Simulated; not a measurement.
TlI

Input

```
crystal:
  lattice:
    - [4.198, 0.0, 0.0]
    - [0.0, 4.198, 0.0]
    - [0.0, 0.0, 4.198]
  atoms:
    - { symbol: Tl, position: [0.0, 0.0, 0.0] }
    - { symbol: I, position: [0.5, 0.5, 0.5] }
basis:
  ecutwfc: 420
kpoints:
  mp_grid: { grid: [6, 6, 6] }
hamiltonian:
  xc: pbe
  dispersion: d3bj
scf:
  occupations: { method: gaussian, width: 0.02 }
output:
  forces: true
  stress: true
  eigenvalues: true
  populations: true
  write_density: true
  write_potential: true
  elf: true
  volumetric_format: npy
```

Command:

```sh
dft run input.yaml --threads 1 --pin off --max-ram 2560MiB --backend cpu --events-out ev --progress --plain --runs-dir out
```

Below, planes, directions and counts refer to the conventional cell (a = 4.20 Å, b = 4.20 Å, c = 4.20 Å, α = 90.00°, β = 90.00°, γ = 90.00°).

Space group Pm-3m.

All numbers below come from DFT PBE+D3(BJ), scalar-relativistic, plane waves, PAW.

In a PAW calculation such maps are meaningful between the atoms, not at the nuclei.

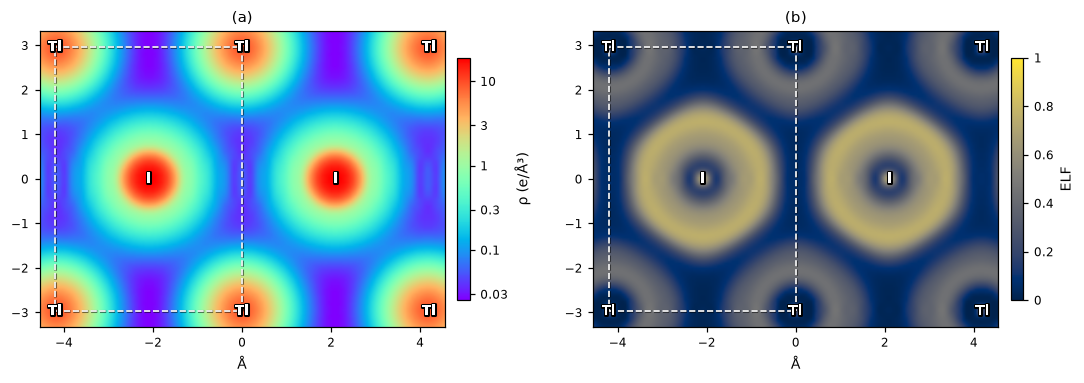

Figure 1. (a) valence pseudo-density; (b) electron localisation function on the (110) plane of the conventional cell.

Q: Read the bonding off the picture.

A:
- Atoms in the plane: Tl and I.
- Tl–I (3.64 Å): ρ is about 0.09 e/Å³ halfway; the ELF peaks at about 0.75 in the valence shell of I, 1.3 Å from its nucleus, and drops to about 0.10 between the two atoms.
- Between the atoms the lowest density in this plane is 0.03 e/Å³.

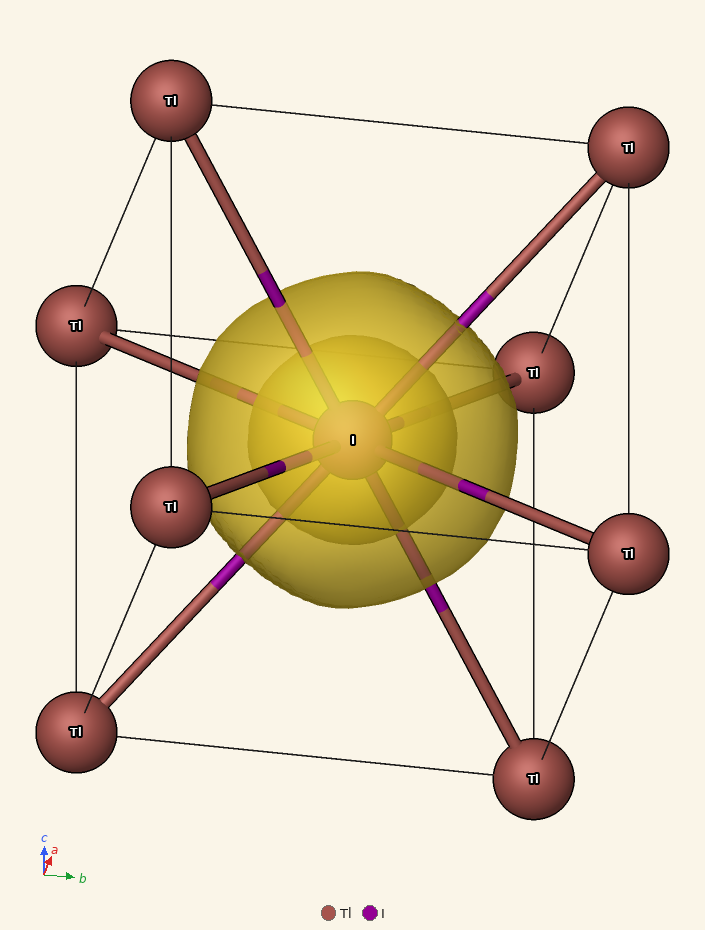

Figure 2. Isosurface of the ELF at 0.65 (yellow), seen at an oblique angle. Core shells and regions of very low density are left out. Sticks mark near contacts.

Q: Where are the electrons localised?

A: The surface consists of one region wrapped around I (its valence shell), counted in one cell of 2 atoms. Any copies at cell faces, edges or corners count once.

Q: Metal or insulator at this level of theory?

A: It is gapped, with a Kohn–Sham gap of 1.6 eV on the k-point mesh (the band edges may lie off the mesh, which would make the gap smaller).

Run time: the PBE+D3(BJ) single point behind this (2 atoms in its input) took 3.5 s (wall time) on one thread (processor not recorded). The program was a development build.
